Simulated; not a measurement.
## Charge state 0 of V_C in SiC (F-43m)

One charge state (0) of a vacancy in SiC (F-43m), run in a cell of 64 host atoms with 1 C taken out.

Main program and level: unnamed code; plane-wave PAW DFT, r2SCAN; relaxation and single points of a defect supercell.

## 1. Starting point

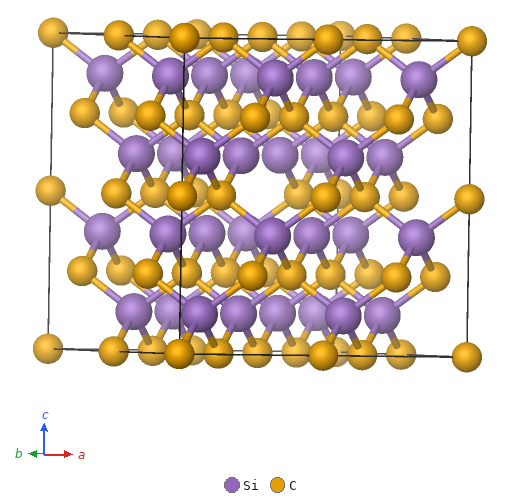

Start, viewed slightly off an axis; silicon purple, carbon orange. Bonds to atoms that aren't drawn are left out. Some periodic images of atoms are drawn too.

The cell holds 63 atoms: 32 Si and 31 C. Its edges and angles: a = 8.713 Å, b = 8.713 Å, c = 8.713 Å, α = 90.0°, β = 90.0°, γ = 90.0°. It derives from SiC (space group F-43m). Nearest the centre at fractional (0.375, 0.375, 0.375): Si11 at 1.89 Å, Si18 at 1.89 Å, Si56 at 1.89 Å, Si33 at 1.89 Å, C30 at 3.08 Å, C22 at 3.08 Å, C14 at 3.08 Å, C13 at 3.08 Å.

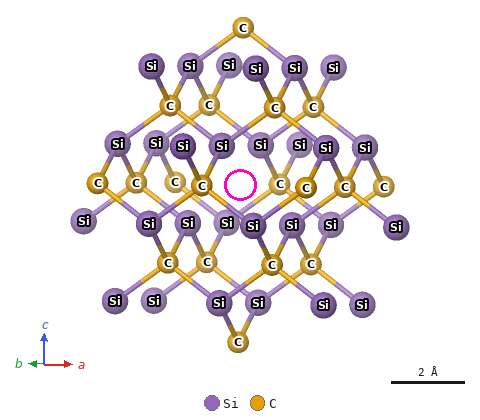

The atoms within 5 Å of the centre. A ring marks the centre wherever it is empty.

Screening for the image-charge correction: ε∞ = 7.06, ε0 = 10.43, computed on the host (DFPT, PBEsol, on the r2SCAN cell), and a cell off the functional's own equilibrium shifts the ionic part.

The cell's shortest repeat is 8.7 Å.

## 2. Relaxing the atoms, r2SCAN

Each atom starts 0.05 Å or so off its site in a random direction: a symmetric start keeps its symmetry, and would miss off-centre moves and Jahn–Teller distortions. Forces are taken at one point at (¼, ¼, ¼).

Contents of q0.relax/input.yaml:

```yaml
crystal:
  lattice:
    - [8.71318497, 0.0, 0.0]
    - [0.0, 0.0, -8.71318497]
    - [0.0, 8.71318497, 0.0]
  atoms:
    - { symbol: Si, position: [0.0, 0.0, 0.0] }
    - { symbol: Si, position: [0.0, 0.25, 0.25] }
    - { symbol: Si, position: [0.25, 0.0, 0.25] }
    - { symbol: Si, position: [0.25, 0.25, 0.0] }
    - { symbol: C, position: [0.125, 0.125, 0.375] }
    - { symbol: C, position: [0.125, 0.375, 0.125] }
    - { symbol: C, position: [0.375, 0.125, 0.125] }
    - { symbol: Si, position: [0.0, 0.0, 0.5] }
    - { symbol: Si, position: [0.0, 0.25, 0.75] }
    - { symbol: Si, position: [0.25, 0.0, 0.75] }
    - { symbol: Si, position: [0.25, 0.25, 0.5] }
    - { symbol: C, position: [0.125, 0.125, 0.875] }
    - { symbol: C, position: [0.125, 0.375, 0.625] }
    - { symbol: C, position: [0.375, 0.125, 0.625] }
    - { symbol: C, position: [0.375, 0.375, 0.875] }
    - { symbol: Si, position: [0.0, 0.5, 0.0] }
    - { symbol: Si, position: [0.0, 0.75, 0.25] }
    - { symbol: Si, position: [0.25, 0.5, 0.25] }
    - { symbol: Si, position: [0.25, 0.75, 0.0] }
    - { symbol: C, position: [0.125, 0.625, 0.375] }
    - { symbol: C, position: [0.125, 0.875, 0.125] }
    - { symbol: C, position: [0.375, 0.625, 0.125] }
    - { symbol: C, position: [0.375, 0.875, 0.375] }
    - { symbol: Si, position: [0.0, 0.5, 0.5] }
    - { symbol: Si, position: [0.0, 0.75, 0.75] }
    - { symbol: Si, position: [0.25, 0.5, 0.75] }
    - { symbol: Si, position: [0.25, 0.75, 0.5] }
    - { symbol: C, position: [0.125, 0.625, 0.875] }
    - { symbol: C, position: [0.125, 0.875, 0.625] }
    - { symbol: C, position: [0.375, 0.625, 0.625] }
    - { symbol: C, position: [0.375, 0.875, 0.875] }
    - { symbol: Si, position: [0.5, 0.0, 0.0] }
    - { symbol: Si, position: [0.5, 0.25, 0.25] }
    - { symbol: Si, position: [0.75, 0.0, 0.25] }
    - { symbol: Si, position: [0.75, 0.25, 0.0] }
    - { symbol: C, position: [0.625, 0.125, 0.375] }
    - { symbol: C, position: [0.625, 0.375, 0.125] }
    - { symbol: C, position: [0.875, 0.125, 0.125] }
    - { symbol: C, position: [0.875, 0.375, 0.375] }
    - { symbol: Si, position: [0.5, 0.0, 0.5] }
    - { symbol: Si, position: [0.5, 0.25, 0.75] }
    - { symbol: Si, position: [0.75, 0.0, 0.75] }
    - { symbol: Si, position: [0.75, 0.25, 0.5] }
    - { symbol: C, position: [0.625, 0.125, 0.875] }
    - { symbol: C, position: [0.625, 0.375, 0.625] }
    - { symbol: C, position: [0.875, 0.125, 0.625] }
    - { symbol: C, position: [0.875, 0.375, 0.875] }
    - { symbol: Si, position: [0.5, 0.5, 0.0] }
    - { symbol: Si, position: [0.5, 0.75, 0.25] }
    - { symbol: Si, position: [0.75, 0.5, 0.25] }
    - { symbol: Si, position: [0.75, 0.75, 0.0] }
    - { symbol: C, position: [0.625, 0.625, 0.375] }
    - { symbol: C, position: [0.625, 0.875, 0.125] }
    - { symbol: C, position: [0.875, 0.625, 0.125] }
    - { symbol: C, position: [0.875, 0.875, 0.375] }
    - { symbol: Si, position: [0.5, 0.5, 0.5] }
    - { symbol: Si, position: [0.5, 0.75, 0.75] }
    - { symbol: Si, position: [0.75, 0.5, 0.75] }
    - { symbol: Si, position: [0.75, 0.75, 0.5] }
    - { symbol: C, position: [0.625, 0.625, 0.875] }
    - { symbol: C, position: [0.625, 0.875, 0.625] }
    - { symbol: C, position: [0.875, 0.625, 0.625] }
    - { symbol: C, position: [0.875, 0.875, 0.875] }
  host:
    repeats: [2, 2, 2]
    atoms:
      - { symbol: Si, position: [0.0, 0.0, 0.0] }
      - { symbol: Si, position: [0.0, 0.5, 0.5] }
      # ... 6 more atoms of the perfect host
basis:
  ecutwfc: 500
  xc_grid: 2
hamiltonian:
  xc: r2scan
  pseudopotentials: { kind: paw, paw: { folder: soft_1 } }
kpoints:
  mp_grid: { grid: [1, 1, 1], shift: [0.25, 0.25, 0.25] }
scf:
  occupations: { method: fixed }
  max_iter: 80
output:
  forces: true
  charged_corrections:
    epsilon: 7.06
    static_epsilon: 10.43
    defect_position: [0.375, 0.375, 0.375]
relax:
  f_tol: 0.02
  max_steps: 80
  random_displacement: { amplitude: 0.05, seed: 3980 }
checkpoint:
  write: "../q0.relax.run"
  compress: false
  write_wavefunctions: true
  write_every: 100000
```

Started as:

```
$ dft run input.yaml --threads 4 --pin off --max-ram 7536MiB --backend cpu --events-out ev --progress --plain --runs-dir out
```

Numbers of over 12 decimals in the logs are rounded to 6 here.

The program printed:

```text
[... repeated set-up lines and file paths are left out, and long positions are rounded to six places ...]
Engine: dft, aarch64-unknown-linux-gnu
Pseudopotentials: kind: paw
Pseudopotential: Si, paw, valence charge 4, recommended cutoff 500 eV (meta_gga), soft_1/Si.paw
Pseudopotential: C, paw, valence charge 4, recommended cutoff 500 eV (meta_gga), soft_1/C.paw
Functional definition: r2SCAN
  parameter k0 = 0.174
  parameter k1 = 0.065
  parameter a1 = 4.9479
  exchange = r2scan_x(k0 = k0, k1 = k1, a1 = a1)
  correlation = r2scan_c
Crystal: 63 atoms, lattice volume = 661.501 Å³
Basis set: ecut = 500 eV, 16831 PW (Γ), exchange–correlation on 128×128×128 points (8 copies of the dense FFT grid, shifted against one another)
Bands: 189, of which v1, the nominal top of the filled ones, is band 126 counted from 1 (125 counted from 0)
Symmetry: 1 space group operations
k-points: 1
Non-local potential: Si, projectors of the file, l = 0: 2, l = 1: 2, l = 2: 1
Non-local potential: C, projectors of the file, l = 0: 2, l = 1: 2, l = 2: 1
PAW form: soft (Blöchl's): semilocal exchange-correlation on the pseudo side does not see the compensation charge
PAW frozen core: Si, regenerated for the run's functional (the file was generated under x = pbe(κ = 0.804, μ = 0.219515), c = pbe(β = 0.066725))
PAW frozen core: C, regenerated for the run's functional (the file was generated under x = pbe(κ = 0.804, μ = 0.219515), c = pbe(β = 0.066725))
PAW one-centre angular grid: Si, 302 points (default); XC on 160 Gauss nodes
PAW one-centre angular grid: C, 302 points (default); XC on 219 of its mesh's 2255 points in the sphere
Initial density: superposition of atomic densities (chi_scale 0.1, normalization cell, long waves kept (reshape's long-wave potential 0.10 eV rms))
Initial wavefunctions: pseudopotential atomic-orbital guess
Functional: x = r2scan, c = r2scan; τ floored in thin density (d = 2e-4 eV/Å³)
SCF iter   1: F=—  HF=-28297.530126 eV  |F-HF|=—  |Δ(HF+E_count)|=         —  Δρ=1.31e-1  dr2=1.42e2  dr2_τ=1.61e1  ethr=3.10e-3  ⟨swp⟩=5.0  Hψ=656  notcnv=0  defer=61
preconditioner: auto → Resta (q_TF=auto, 2.323 Å⁻¹)  ε∞=3.9  [insulator: Δε(μ)=0.254 eV  Ē_g=13.441 eV  n_scr=146 (ndim 8)  ℏωp=22.9 eV  f_vac=0.000  ε∞_Penn≈3.9]
SCF iter   2: F=—  HF=-28262.257385 eV  |F-HF|=—  |Δ(HF+E_count)|=    3.53e1  Δρ=4.82e-2  dr2=1.44e1  dr2_τ=1.62e0  ethr=3.10e-3  ⟨swp⟩=4.0  Hψ=438  notcnv=0  defer=58
SCF iter   3: F=—  HF=-28263.003865 eV  |F-HF|=—  |Δ(HF+E_count)|=   7.46e-1  Δρ=1.87e-2  dr2=1.52e0  dr2_τ=5.00e-2  ethr=3.10e-3  ⟨swp⟩=3.0  Hψ=304  notcnv=0  defer=61
SCF iter   4: F=—  HF=-28263.323874 eV  |F-HF|=—  |Δ(HF+E_count)|=   3.20e-1  Δρ=3.62e-3  dr2=1.75e-1  dr2_τ=4.85e-3  ethr=6.05e-4  ⟨swp⟩=3.0  Hψ=259  notcnv=0  defer=61
SCF iter   5: F=—  HF=-28263.311963 eV  |F-HF|=—  |Δ(HF+E_count)|=   1.19e-2  Δρ=1.74e-3  dr2=3.91e-2  dr2_τ=7.37e-4  ethr=6.94e-5  ⟨swp⟩=3.0  Hψ=169  notcnv=0  defer=61
SCF iter   6: F=—  HF=-28263.310269 eV  |F-HF|=—  |Δ(HF+E_count)|=   1.69e-3  Δρ=5.22e-4  dr2=2.38e-3  dr2_τ=5.65e-5  ethr=1.55e-5  ⟨swp⟩=2.0  Hψ=205  notcnv=0  defer=61
SCF iter   7: F=—  HF=-28263.310842 eV  |F-HF|=—  |Δ(HF+E_count)|=   5.72e-4  Δρ=2.06e-4  dr2=4.50e-4  dr2_τ=8.40e-6  ethr=9.44e-7  ⟨swp⟩=3.0  Hψ=285  notcnv=0  defer=61
SCF iter   8: F=—  HF=-28263.310866 eV  |F-HF|=—  |Δ(HF+E_count)|=   2.41e-5  Δρ=4.33e-5  dr2=1.79e-5  dr2_τ=9.05e-7  ethr=1.78e-7  ⟨swp⟩=3.0  Hψ=252  notcnv=0  defer=61
SCF iter   9: F=-28263.310868 eV  HF=-28263.310868 eV  |F-HF|=1.97e-7  |Δ(HF+E_count)|=   2.36e-6  Δρ=1.11e-5  dr2=1.01e-6  dr2_τ=7.39e-8  ethr=3.97e-9  ⟨swp⟩=5.0  Hψ=541  notcnv=0
SCF 1 converged in 9 iterations: F = -28263.310868 eV  dr2 = 1.01e-6
  greatest PAW one-centre occupation: 0.670 electrons in one spin orbital (limit 2), on the C atom at site 30 (counted from 0), in its partial waves of l = 0
relax step   1: F+E_penalty+E_count = -28263.31086799 eV  Δ(F+E_penalty+E_count) = +0.000e0 eV  max|allowed force component| = 2.088e0 eV/Å  Δτ_max = 0.0000 Å  (9 SCF iters, dr2 threshold 1.00e-5 eV, accepted)
[... the SCF cycles and remarks between the steps are left out from here to the last step ...]
relax step   2: F+E_penalty+E_count = -28265.14453335 eV  Δ(F+E_penalty+E_count) = -1.834e0 eV  max|allowed force component| = 1.088e0 eV/Å  Δτ_max = 0.1142 Å  (6 SCF iters, dr2 threshold 1.00e-4 eV, accepted)
relax step   3: F+E_penalty+E_count = -28265.73924156 eV  Δ(F+E_penalty+E_count) = -5.947e-1 eV  max|allowed force component| = 7.476e-1 eV/Å  Δτ_max = 0.1088 Å  (6 SCF iters, dr2 threshold 7.39e-5 eV, accepted)
relax step   4: F+E_penalty+E_count = -28265.74081530 eV  Δ(F+E_penalty+E_count) = -1.574e-3 eV  max|allowed force component| = 1.107e0 eV/Å  Δτ_max = 0.2000 Å  (6 SCF iters, dr2 threshold 1.00e-4 eV, accepted)
relax step   5: F+E_penalty+E_count = -28265.90434191 eV  Δ(F+E_penalty+E_count) = -1.635e-1 eV  max|allowed force component| = 3.060e-1 eV/Å  Δτ_max = 0.0980 Å  (5 SCF iters, dr2 threshold 1.00e-4 eV, accepted)
relax step   6: F+E_penalty+E_count = -28265.93523334 eV  Δ(F+E_penalty+E_count) = -3.089e-2 eV  max|allowed force component| = 1.233e-1 eV/Å  Δτ_max = 0.0453 Å  (5 SCF iters, dr2 threshold 7.16e-6 eV, accepted)
relax step   7: F+E_penalty+E_count = -28265.94134680 eV  Δ(F+E_penalty+E_count) = -6.113e-3 eV  max|allowed force component| = 4.792e-2 eV/Å  Δτ_max = 0.0220 Å  (5 SCF iters, dr2 threshold 1.16e-6 eV, accepted)
SCF iter   1: F=—  HF=-28265.941670 eV  |F-HF|=—  |Δ(HF+E_count)|=         —  Δρ=3.19e-4  dr2=7.25e-4  dr2_τ=4.89e-4  ethr=3.81e-6  ⟨swp⟩=5.0  Hψ=368  notcnv=0  defer=61
SCF iter   2: F=—  HF=-28265.941656 eV  |F-HF|=—  |Δ(HF+E_count)|=   1.44e-5  Δρ=1.71e-4  dr2=1.70e-4  dr2_τ=2.08e-6  ethr=2.88e-7  ⟨swp⟩=2.0  Hψ=268  notcnv=0  defer=61
SCF iter   3: F=—  HF=-28265.941605 eV  |F-HF|=—  |Δ(HF+E_count)|=   5.07e-5  Δρ=3.50e-5  dr2=6.25e-6  dr2_τ=8.27e-7  ethr=6.75e-8  ⟨swp⟩=2.0  Hψ=238  notcnv=0  defer=59
SCF iter   4: F=—  HF=-28265.942010 eV  |F-HF|=—  |Δ(HF+E_count)|=   4.05e-4  Δρ=8.89e-6  dr2=3.80e-7  dr2_τ=1.61e-8  ethr=2.48e-9  ⟨swp⟩=2.0  Hψ=250  notcnv=0  defer=58
SCF iter   5: F=-28265.942011 eV  HF=-28265.942011 eV  |F-HF|=1.12e-8  |Δ(HF+E_count)|=   2.06e-7  Δρ=1.90e-6  dr2=2.94e-8  dr2_τ=3.50e-9  ethr=3.97e-11  ⟨swp⟩=5.0  Hψ=644  notcnv=0
SCF 8 converged in 5 iterations: F = -28265.942011 eV  dr2 = 2.94e-8
relax step   8: F+E_penalty+E_count = -28265.94201054 eV  Δ(F+E_penalty+E_count) = -6.637e-4 eV  max|allowed force component| = 1.925e-2 eV/Å  Δτ_max = 0.0067 Å  (5 SCF iters, accepted)
NSCF: frozen V_eff on 1 k-points
the band table was solved once a step of the walk had ended and its energy, with any forces and stress, was formed, with the checks that follow a solve (1084 applications of the Hamiltonian). They found nothing against the state; [...]
iter 1 solved again at ethr=1.17e-11 eV; its pass at ethr=3.10e-3 eV (dr2=2.96e-8 eV) is discarded
SCF iter   1: F=—  HF=-28265.942011 eV  |F-HF|=—  |Δ(HF+E_count)|=         —  Δρ=1.90e-6  dr2=2.94e-8  dr2_τ=3.50e-9  ethr=1.17e-11  ⟨swp⟩=1.0  Hψ=527  notcnv=0
SCF iter   2: F=-28265.942011 eV  HF=-28265.942011 eV  |F-HF|=2.31e-9  |Δ(HF+E_count)|=   1.06e-9  Δρ=7.80e-7  dr2=3.74e-9  dr2_τ=3.24e-10  ethr=1.16e-11  ⟨swp⟩=4.0  Hψ=444  notcnv=0
SCF 9 converged in 2 iterations: F = -28265.942011 eV  dr2 = 3.74e-9
NSCF: frozen V_eff on 1 k-points
the band table was solved once a step of the walk had ended and its energy, with any forces and stress, was formed, with the checks that follow a solve (676 applications of the Hamiltonian). They found nothing against the state; [...]
SCF converged after 2 iterations
Free energy (F): -28265.942011 eV
Harris-Foulkes:  -28265.942011 eV  (|F-HF|=2.31e-9)
Internal energy: -28265.942011 eV  (E = F + TS)
E sigma→0 (E₀):  -28265.942011 eV
Fermi energy:    10.479167 eV
--- Per-component energies (eV) ---
  E_band       = 784.337170
  E_kinetic    = 4179.309049
  E_local      = -3078.675705  (includes V_loc(G=0)·N_el)
  E_nonlocal   = 1384.638970
  E_hartree    = 1058.484519
  E_xc         = -3193.788497
  E_vxc        = -3698.325377  (∫ρ·V_xc dr)
  E_paw        = -19735.007783  (= ΣΔE_a)
  E_vpaw       = -291.391541  (= ΣTr[D̂ρ^β])
  E_aug_tail   = 0.000473  (compensation charges beyond the density's cutoff)
  E_vtau       = 171.811939  (kinetic-family band-sum trace: ∫τ·v_τ [+ j·A + Jᵃ·Aᵃ] dr)
  E_ewald      = -8877.689188
  E_core_change = -3.213850  (= ΣΔE_core)
  E_smearing   = -0.000000  (= −TS)
  E_closure    = -0.000000  (closes the sum)
  Σ components = -28265.942011   (vs F -28265.942011, Δ=0.00e0)
--- Forces (eV/Å), atoms counted from 1 ---
  atom   1  Si     0.00010010     0.00144131    -0.00251561
  atom   2  Si    -0.00073579     0.00030262     0.00048752
  [... 2 atoms left out ...]
  atom   5  C     -0.00544163     0.00142835     0.00216347
  atom   6  C      0.00547668     0.00939215    -0.01020549
  [... 4 atoms left out ...]
  atom  11  Si     0.01931295    -0.00787883    -0.00215262
  [... 1 atom left out ...]
  atom  13  C     -0.00506575     0.00075447    -0.00308615
  atom  14  C      0.00345012     0.00628301    -0.00091675
  [... 3 atoms left out ...]
  atom  18  Si    -0.00743990    -0.01337073    -0.00236538
  [... 3 atoms left out ...]
  atom  22  C     -0.00057375     0.00660400     0.00759247
  [... 7 atoms left out ...]
  atom  30  C     -0.00113490    -0.00336139    -0.00277088
  [... 2 atoms left out ...]
  atom  33  Si    -0.01599159     0.01192627     0.00382675
  [... 22 atoms left out ...]
  atom  56  Si     0.00286654     0.00283006     0.00589636
  [... 7 atoms left out ...]
  max |Σ_I F_I| component: 3.12e-3 eV/Å
--- Band table (eV) ---
  k-point 0: bands = ["-6.5822", "-5.7997", "-5.7873", "-5.6760", [... 181 left out ...] "17.8297", "17.8690", "17.9249", "17.9615"]
--- Relaxed structure (8 steps of the walk, 8 accepted, 0 SCFs on fresh bases) ---
  F+E_penalty+E_count = -28265.94201054 eV   max|allowed force component| = 1.925e-2 eV/Å
  atoms:
    - { symbol: Si, position: [-0.000638, 0.000393, -0.000676] }
    - { symbol: Si, position: [0.001513, 0.250615, 0.250591] }
    [... 2 atoms left out ...]
    - { symbol: C, position: [0.120780, 0.118357, 0.371945] }
    - { symbol: C, position: [0.133873, 0.377100, 0.133839] }
    [... 4 atoms left out ...]
    - { symbol: Si, position: [0.257280, 0.235267, 0.486882] }
    [... 1 atom left out ...]
    - { symbol: C, position: [0.132672, 0.372889, 0.616008] }
    - { symbol: C, position: [0.376259, 0.120909, 0.625411] }
    [... 3 atoms left out ...]
    - { symbol: Si, position: [0.265212, 0.511471, 0.265210] }
    [... 3 atoms left out ...]
    - { symbol: C, position: [0.377790, 0.628123, 0.123627] }
    [... 7 atoms left out ...]
    - { symbol: C, position: [0.372724, 0.631274, 0.628365] }
    [... 2 atoms left out ...]
    - { symbol: Si, position: [0.486951, 0.235319, 0.257301] }
    [... 22 atoms left out ...]
    - { symbol: Si, position: [0.488291, 0.517200, 0.488259] }
    [... 7 atoms left out ...]
```

Wall time 72 s (4 threads of Arm Neoverse V1, shared host); peak memory 1.3 GiB.

The steps of the relaxation:

| step | energy less that of the first step (eV) | largest force component (eV/Å) |
| --- | --- | --- |
| 1 | 0.0000 | 2.0885 |
| 2 | -1.8337 | 1.0877 |
| 3 | -2.4284 | 0.7476 |
| 4 | -2.4299 | 1.1065 |
| 5 | -2.5935 | 0.3060 |
| 6 | -2.6244 | 0.1233 |
| 7 | -2.6305 | 0.0479 |
| 8 | -2.6311 | 0.0193 |

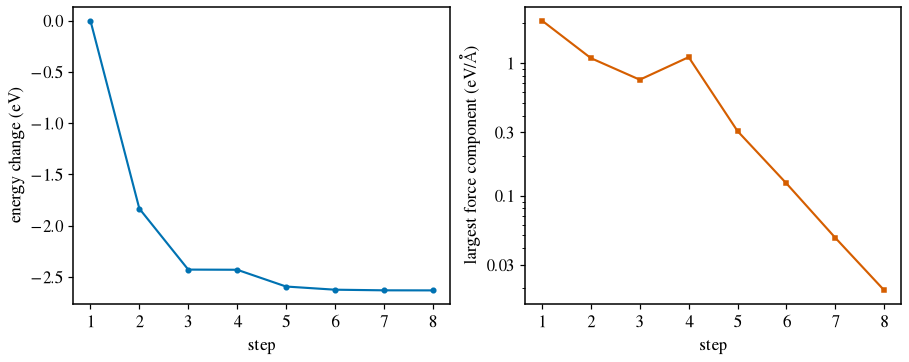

Energy and largest force along the relaxation.

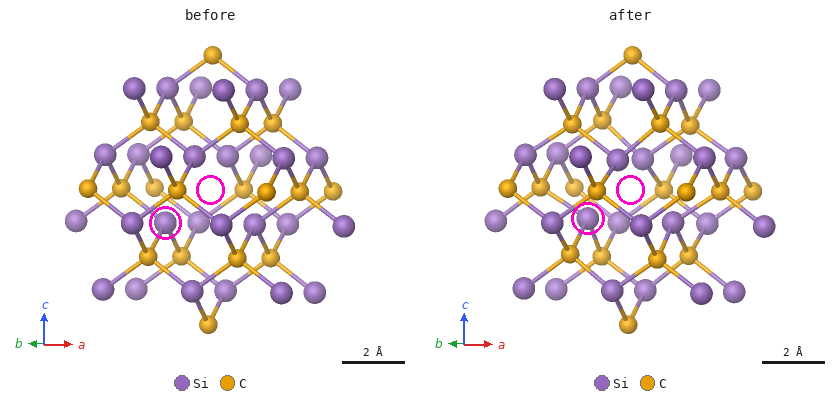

Before and after: the atoms that start within 5 Å of the centre. Si18, which moves most, is ringed if it is among them. A ring with no atom in it marks the empty centre.

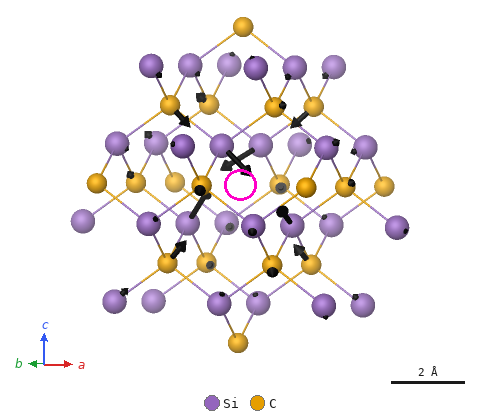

Displacements in the relaxation from the typed sites near the centre, exaggerated, the mean shift taken out; the longest in the cell stands for 0.22 Å. A ring marks the centre wherever it is empty.

The atoms that moved most (Å, from the sites as typed, ahead of the random displacement, the mean shift of all atoms taken out):

| atom | dx | dy | dz | length |
| --- | --- | --- | --- | --- |
| Si18 | 0.136 | 0.136 | -0.101 | 0.217 |
| Si56 | -0.099 | -0.099 | -0.151 | 0.206 |
| Si11 | 0.067 | -0.111 | 0.127 | 0.181 |
| Si33 | -0.111 | 0.067 | 0.126 | 0.181 |
| C6 | 0.080 | 0.080 | -0.020 | 0.115 |
| C45 | -0.076 | -0.076 | -0.027 | 0.110 |
| C13 | 0.070 | -0.075 | 0.017 | 0.104 |
| C37 | -0.075 | 0.070 | 0.017 | 0.104 |

The largest force component ends at 0.0193 eV/Å, within the tolerance of 0.02 eV/Å. The energy fell by 2.63 eV, counted from the randomly displaced start.

Neighbours of the ideal centre at the end:

| atom | distance (Å) |
| --- | --- |
| Si18 | 1.801 |
| Si56 | 1.866 |
| Si33 | 1.867 |
| Si11 | 1.867 |
| C45 | 2.969 |
| C6 | 2.972 |
| C13 | 2.978 |
| C37 | 2.978 |

(Part 1 of 2 ends here.)

[Logs are printed without paths, hosts, clocks, repeated set-up lines and the standing remarks that a program may print on its own settings, such as how far it seeks lower states.]

[Hosts, paths, dates, database ids (printed as entryN), source tags and the programs' standing remarks are cut or masked in the printed files.]

[A defect's name tells the site on which it was built; relaxed atoms can leave that site.]

[For some hosts the program warned that the k-mesh of the response run may be too coarse for force constants and the static dielectric constant; such warnings are not shown here.]
